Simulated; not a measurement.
# Electron bands of WS₂

WS₂ (space group P6₃/mmc, No. 194), with a = 3.153 Å and c = 12.323 Å. The plot shows bands taken from a PBEsol calculation with spin–orbit coupling by the program (a plane-wave cutoff of 420 eV and 12 × 12 × 4 k-points). Zero is the top of the valence band.

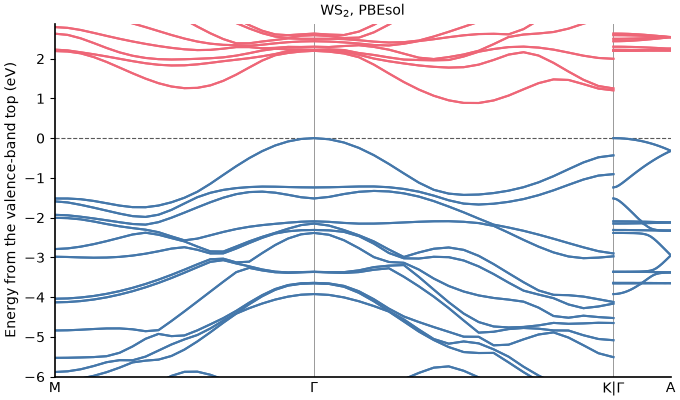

## Read from the plot

1. Where on the path is the highest filled state?
2. Where does the lowest empty state lie?
3. Is the gap on this path direct, and how large is it?

## Answers

1. At Γ.
2. Between K and Γ (about 45 % of the way from K).
3. Indirect, 0.88 eV; the smallest vertical gap is 1.64 eV.

Gaps from PBEsol tend to fall short of measured ones, often by a third or more.

Cost of the run (SCF and bands, PBEsol, spin-orbit, WS2, 6 atoms, k-mesh 12×12×4, cutoff 420 eV): 76 s of wall time on 4 threads of Arm Neoverse V1, shared host.
